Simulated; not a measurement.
# FeO: which moments are parallel?

FeO (space group C2/m, No. 12). Collinear spins, LDA+U. Red arrows stand for moments up, blue ones for moments down; the arrows' direction in space is only a way to draw them. Other atoms are drawn small. Thin lines mark a cell that repeats in the calculation.

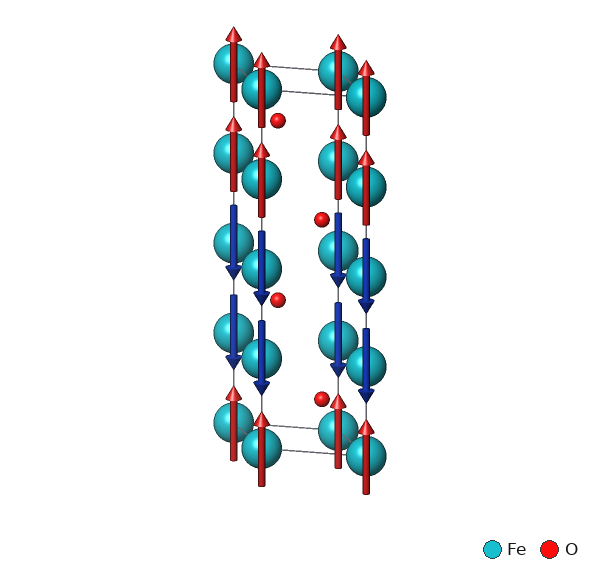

The Fe atoms carry 3.48 μB each, as the program attributes them to the atoms. Weaker moments, up to 0.16 μB on O, have no arrow. Counted once each, as many moments point up as down, so the order is antiferromagnetic; the picture shows some atoms more than once. Seen from any one Fe atom, of the 2 Fe at 2.64 Å, 1 is parallel and 1 antiparallel; both Fe at 3.05 Å are parallel; all four Fe at 3.09 Å are parallel. One run doesn't tell whether another order has a lower energy.

Cost of the run (SCF, LDA+U, spin-polarised, FeO, 8 atoms, k-mesh 8×8×2, cutoff 420 eV): 74 s of wall time on 2 threads of Arm Neoverse V2, shared host.
